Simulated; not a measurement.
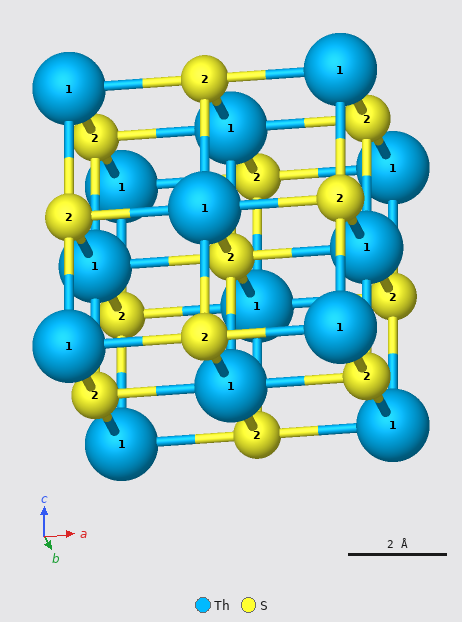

The input geometry (ball-and-stick view of the cell 4 times as large as that of the calculation, set on its symmetry axes, seen at an oblique angle; atoms are numbered from 1 in the order of the input). Near neighbours in the crystal (not all of them lie inside the picture): Th has 6 S at 2.84 Å; S has 6 Th at 2.84 Å.

Run report: ThS, single-point calculation

The run: single-point calculation of ThS (Fm-3m, 2 atoms in the cell). Method and program: DFT, PBEsol, PAW with the program's default frozen-core files, fully relativistic files with spin-orbit coupling; levels and slopes on a fine mesh.

The structure derives from an entry of the Crystallography Open Database. It belongs to a series of runs on one base structure; here: spin-orbit coupling on, PAW files. Figures and captions count atoms from 1; the log counts them from 0 in places.

### The input
```yaml
crystal:
  lattice:
    - [0.0, 2.841, 2.841]
    - [2.841, 0.0, 2.841]
    - [2.841, 2.841, 0.0]
  atoms:
    - { symbol: Th, position: [0.0, 0.0, 0.0] }
    - { symbol: S, position: [0.5, 0.5, 0.5] }
kpoints:
  mp_grid: { grid: [12, 12, 12] }
scf:
  occupations: { method: fermi_dirac, width: 0.1 }
hamiltonian:
  xc: pbesol
  pseudopotentials: { kind: paw_fr }
magnetization:
  noncollinear: true
  spin_orbit: true
output:
  forces: true
  stress: true
  eigenvalues: true
  eigenstates:
    nscf_kmesh: { grid: [12, 12, 12] }
    de_dk: true
    e_range: [-14, 14]
checkpoint:
  write: ck
  write_wavefunctions: false
```

Launched with:
```bash
dft run input.yaml --threads 1 --pin off --max-ram 3072MiB --backend cpu --events-out ev --progress --plain --runs-dir out
```

### The program's output
```
Engine: dft, x86_64-unknown-linux-gnu
Pseudopotentials: kind: paw_fr
Pseudopotential: Th, paw_fr, valence charge 12, recommended cutoff 420 eV (normal), Th.paw#standard-fr
Pseudopotential: S, paw_fr, valence charge 6, recommended cutoff 420 eV (normal), S.paw#standard-fr
Functional definition: PBEsol
  exchange = pbesol_x
  correlation = pbesol_c
non-collinear run that drives no moment, with spin-orbit: no starting moment large enough to seed its density (crystal.atoms[].spin), no starting occupations that ask for one, no magnetisation constraint and no magnetic field, so the semilocal B_xc is pinned to zero
Crystal: 2 atoms, lattice volume = 45.861 Å³
Basis set: ecut = 420 eV, 893 PW (Γ), exchange–correlation on 54×54×54 points (8 copies of the dense FFT grid, shifted against one another)
Bands: 26, of which v1, the nominal top of the filled ones, is band 18 counted from 1 (17 counted from 0)
Symmetry: 48 space group operations + 48 with time reversal
Magnetic group: BNS 225.117 (UNI 1619), of the structure as read, at distance tolerance 3.6e-5 Å
k-points: 72 of 1728
Projection manifold: j_resolved (fully-relativistic pseudo-atomic orbitals)
Non-local potential: Th, projectors of the file, l = 0: 3, l = 1: 4, l = 2: 4, l = 3: 6
Non-local potential: S, projectors of the file, l = 0: 2, l = 1: 4, l = 2: 4
PAW form: soft (Blöchl's): semilocal exchange-correlation on the pseudo side does not see the compensation charge
PAW frozen core: Th, regenerated for the run's functional, and the local potential with it (the file was generated under x = pbe(κ = 0.804, μ = 0.2195149727645171), c = pbe(β = 0.06672455060314922))
PAW frozen core: S, regenerated for the run's functional, and the local potential with it (the file was generated under x = pbe(κ = 0.804, μ = 0.2195149727645171), c = pbe(β = 0.06672455060314922))
PAW one-centre angular grid: Th, 590 points (default); XC on 64 Gauss nodes
PAW one-centre angular grid: S, 110 points (default); XC on 64 Gauss nodes
Initial density: superposition of atomic densities (chi_scale 0.1, normalization cell, long waves kept (reshape's long-wave potential 0.00 eV rms))
Initial wavefunctions: pseudopotential atomic-orbital guess
Functional: x = pbesol(κ = 0.804, μ = 0.12345679012345678), c = pbesol(β = 0.046)
SCF iter   1: F=—  HF=-14016.655069 eV  |F-HF|=—  |Δ(HF+E_count)|=         —  Δρ=2.36e-2  dr2=2.89e-1  dr2_m=0.00e0 (ungated)  ethr=3.10e-3  |M|=0.00e0 ∫|m|=0.00e0 μB  |m|>n=0.0e0 m-floor=0.0e0 τ_xc=0.0e0  β_m=0.30  ⟨swp⟩=4.9  Hψ=5172  notcnv=0
preconditioner: auto → Kerker (q_TF=auto, 2.335 Å⁻¹)  [metal: Δε(μ)=0.105 eV  Ē_g=10.107 eV  σ=0.100 eV  W_gap=0.24  n_scr=14 (ndim 8)  ℏωp=20.5 eV  f_vac=0.000  D(μ)=1.15/eV (n_scr^D=8)]
spin=Noncollinear: Kerker preconditioning applied to the charge; magnetization (m_x, m_y, m_z) channels mix plain (no charge-response kernel on spin).
SCF iter   2: F=—  HF=-14016.605467 eV  |F-HF|=—  |Δ(HF+E_count)|=   4.96e-2  Δρ=1.57e-2  dr2=1.11e-1  dr2_m=0.00e0 (ungated)  ethr=1.60e-3  |M|=0.00e0 ∫|m|=0.00e0 μB  |m|>n=0.0e0 m-floor=0.0e0 τ_xc=0.0e0  β_m=0.56  ⟨swp⟩=2.4  Hψ=1483  notcnv=0
SCF iter   3: F=—  HF=-14016.574223 eV  |F-HF|=—  |Δ(HF+E_count)|=   3.12e-2  Δρ=3.21e-3  dr2=2.41e-3  dr2_m=0.00e0 (ungated)  ethr=6.15e-4  |M|=0.00e0 ∫|m|=0.00e0 μB  |m|>n=0.0e0 m-floor=0.0e0 τ_xc=0.0e0  β_m=0.74  ⟨swp⟩=2.5  Hψ=1617  notcnv=0
SCF iter   4: F=—  HF=-14016.573479 eV  |F-HF|=—  |Δ(HF+E_count)|=   7.44e-4  Δρ=5.38e-4  dr2=2.12e-4  dr2_m=0.00e0 (ungated)  ethr=1.34e-5  |M|=0.00e0 ∫|m|=0.00e0 μB  |m|>n=0.0e0 m-floor=0.0e0 τ_xc=0.0e0  β_m=0.87  ⟨swp⟩=2.1  Hψ=1322  notcnv=0
SCF iter   5: F=—  HF=-14016.573435 eV  |F-HF|=—  |Δ(HF+E_count)|=   4.41e-5  Δρ=1.16e-4  dr2=7.50e-6  dr2_m=0.00e0 (ungated)  ethr=1.18e-6  |M|=0.00e0 ∫|m|=0.00e0 μB  |m|>n=0.0e0 m-floor=0.0e0 τ_xc=0.0e0  β_m=0.93  ⟨swp⟩=2.0  Hψ=1308  notcnv=0
SCF iter   6: F=—  HF=-14016.573434 eV  |F-HF|=—  |Δ(HF+E_count)|=   1.53e-6  Δρ=2.22e-5  dr2=2.28e-7  dr2_m=0.00e0 (ungated)  ethr=4.17e-8  |M|=0.00e0 ∫|m|=0.00e0 μB  |m|>n=0.0e0 m-floor=0.0e0 τ_xc=0.0e0  β_m=0.97  ⟨swp⟩=2.7  Hψ=1637  notcnv=0
SCF iter   7: F=—  HF=-14016.573434 eV  |F-HF|=—  |Δ(HF+E_count)|=   2.06e-9  Δρ=4.78e-6  dr2=9.15e-9  dr2_m=0.00e0 (ungated)  ethr=1.27e-9  |M|=0.00e0 ∫|m|=0.00e0 μB  |m|>n=0.0e0 m-floor=0.0e0 τ_xc=0.0e0  β_m=0.98  ⟨swp⟩=2.5  Hψ=1422  notcnv=0
SCF iter   8: F=—  HF=-14016.573434 eV  |F-HF|=—  |Δ(HF+E_count)|=  9.55e-10  Δρ=8.96e-7  dr2=4.06e-10  dr2_m=0.00e0 (ungated)  ethr=5.09e-11  |M|=0.00e0 ∫|m|=0.00e0 μB  |m|>n=0.0e0 m-floor=0.0e0 τ_xc=0.0e0  β_m=0.99  ⟨swp⟩=2.4  Hψ=1604  notcnv=0
SCF iter   9: F=—  HF=-14016.573434 eV  |F-HF|=—  |Δ(HF+E_count)|=  3.64e-11  Δρ=1.47e-7  dr2=1.03e-11  dr2_m=0.00e0 (ungated)  ethr=2.25e-12  |M|=0.00e0 ∫|m|=0.00e0 μB  |m|>n=0.0e0 m-floor=0.0e0 τ_xc=0.0e0  β_m=1.00  ⟨swp⟩=2.4  Hψ=1541  notcnv=0
SCF iter  10: F=-14016.573434 eV  HF=-14016.573434 eV  |F-HF|=3.64e-12  |Δ(HF+E_count)|=  3.64e-12  Δρ=2.11e-8  dr2=1.43e-13  dr2_m=0.00e0 (ungated)  ethr=1.00e-12  |M|=0.00e0 ∫|m|=0.00e0 μB  |m|>n=0.0e0 m-floor=0.0e0 τ_xc=0.0e0  ⟨swp⟩=6.8  Hψ=4510  notcnv=0
SCF 1 converged in 10 iterations: F = -14016.573434 eV  dr2 = 1.43e-13
  greatest PAW one-centre occupation: 0.977 electrons in one spin orbital (limit 2), on the Th atom at site 0 (counted from 0), in its partial waves of l = 0
```

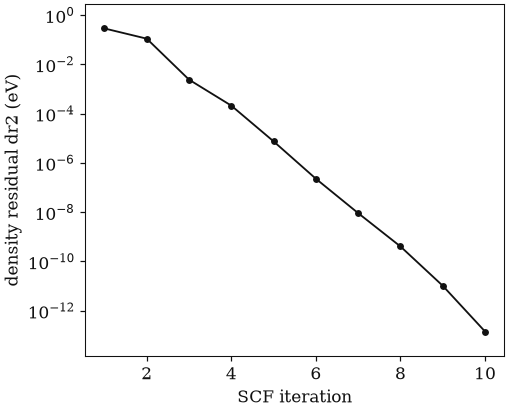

Convergence of the self-consistent field: density residual dr2 against the SCF iteration. The residual falls at every step.

```
NSCF: frozen V_eff on 72 k-points
SCF converged after 10 iterations
Magnetization: |M| = 0.0000 μB,  M = (+0.0000, +0.0000, +0.0000) μB
Absolute magnetization: 0.0000 μB (∫|m|)
  site 0: m = (+0.0000, +0.0000, +0.0000) μB, |m| = 0.0000 μB  (R = 1.17 Å)
  site 1: m = (+0.0000, +0.0000, +0.0000) μB, |m| = 0.0000 μB  (R = 1.17 Å)
Free energy (F): -14016.573434 eV
Harris-Foulkes:  -14016.573434 eV  (|F-HF|=3.64e-12)
Internal energy: -14016.536238 eV  (E = F + TS)
E sigma→0 (E₀):  -14016.554836 eV
Entropy (-TS):   -0.037196 eV (-18.598 meV/atom)
Fermi energy:    14.981044 eV
--- Per-component energies (eV) ---
  E_band       = 18.636225
  E_kinetic    = 339.397295
  E_local      = -387.704555  (includes V_loc(G=0)·N_el)
  E_nonlocal   = 186.462391
  E_hartree    = 101.360536
  E_xc         = -485.583197
  E_vxc        = -268.585979  (∫ρ·V_xc dr)
  E_paw        = -12526.097826  (= ΣΔE_a)
  E_vpaw       = -53.654002  (= ΣTr[D̂ρ^β])
  E_aug_tail   = 0.000001  (compensation charges beyond the density's cutoff)
  E_ewald      = -1244.569201
  E_core_change = 0.198317  (= ΣΔE_core)
  E_smearing   = -0.037196  (= −TS)
  E_closure    = -0.000000  (closes the sum)
  Σ components = -14016.573434   (vs F -14016.573434, Δ=0.00e0)
--- Forces (eV/Å), atoms counted from 1 ---
  atom   1  Th     0.00000000    -0.00000000    -0.00000000
  atom   2  S      0.00000000    -0.00000000    -0.00000000
  max |Σ_I F_I| component: 1.10e-29 eV/Å
--- Stress (GPa, compression-positive) ---
       -2.026192      -0.000000      -0.000000
        0.000000      -2.026192       0.000000
        0.000000       0.000000      -2.026192
  P = ⅓ Tr σ = -2.0262 GPa (-20.262 kbar)
--- Band table (eV; the first three rows and the last of 72) ---
  k-point 0: bands = ["-24.6276", "-24.6276", "-8.2619", "-8.2619", "-0.5790", "-0.5790", "-0.5790", "-0.5790", "0.1415", "0.1415", "10.6702", "10.6702", "11.0116", "11.0116", "11.0116", "11.0116", "14.3388", "14.3388", "14.3388", "14.3388", "14.6149", "14.6149", "15.7271", "15.7271", "15.7271", "15.7271"]
  k-point 1: bands = ["-24.6231", "-24.6231", "-8.2795", "-8.2795", "-0.9338", "-0.9338", "-0.5859", "-0.5859", "0.5374", "0.5374", "10.4841", "10.4841", "10.7672", "10.7672", "10.8385", "10.8385", "14.2839", "14.2839", "14.4531", "14.4531", "14.6595", "14.6595", "15.8900", "15.8900", "15.9372", "15.9372"]
  k-point 2: bands = ["-24.6110", "-24.6110", "-8.3279", "-8.3279", "-1.4356", "-1.4356", "-0.6044", "-0.6044", "1.1549", "1.1549", "9.9240", "9.9240", "10.3308", "10.3308", "10.4363", "10.4363", "14.2151", "14.2151", "14.7632", "14.7632", "14.9106", "14.9106", "16.3119", "16.3119", "16.4008", "16.4008"]
  k-point 71: bands = ["-24.5398", "-24.5398", "-8.5594", "-8.5594", "-1.7909", "-1.7909", "-1.5905", "-1.5905", "1.4011", "1.4011", "9.2324", "9.2324", "10.4520", "10.4520", "11.3587", "11.3587", "14.5810", "14.5810", "14.6303", "14.6303", "16.6800", "16.6800", "16.9993", "16.9993", "17.1798", "17.1798"]
--- Fermi surface from the table of eigenstates, both spin states counted (twice the sheets' area in a run without spin) ---
  How far the three rows differ hints at the mesh's error and does not bound it.
  reading                E - E_F (eV)   area (Å⁻²)  resistivity times mean free path along x, y, z (Ω·m²), under one mean free path over the surface
  by tetrahedra                0.0108       25.333  1.2068e-15  1.2068e-15  1.2068e-15
  by the states' slopes        0.0150       25.983  1.1766e-15  1.1766e-15  1.1766e-15
  on every second point       -0.0117       13.351  2.2899e-15  2.2899e-15  2.2899e-15
```

### Key numbers

| quantity | value |
| --- | --- |
| outcome | converged |
| space group (tolerance 0.01 Å) | Fm-3m (225) |
| electrons treated | 18 |
| free energy | −14016.5734 eV |
| Fermi energy | 14.981 eV |
| net moment of the cell | 0.00 μB |
| integrated absolute moment | 0.00 μB |
| pressure | −2.03 GPa |
| largest force (length of the vector) | under 0.001 eV/Å |
| hardware | 1 thread of Intel Xeon (Granite Rapids), 64 GiB of memory available, shared host |
| wall time | 18 s |
| peak memory | 0.58 GiB |
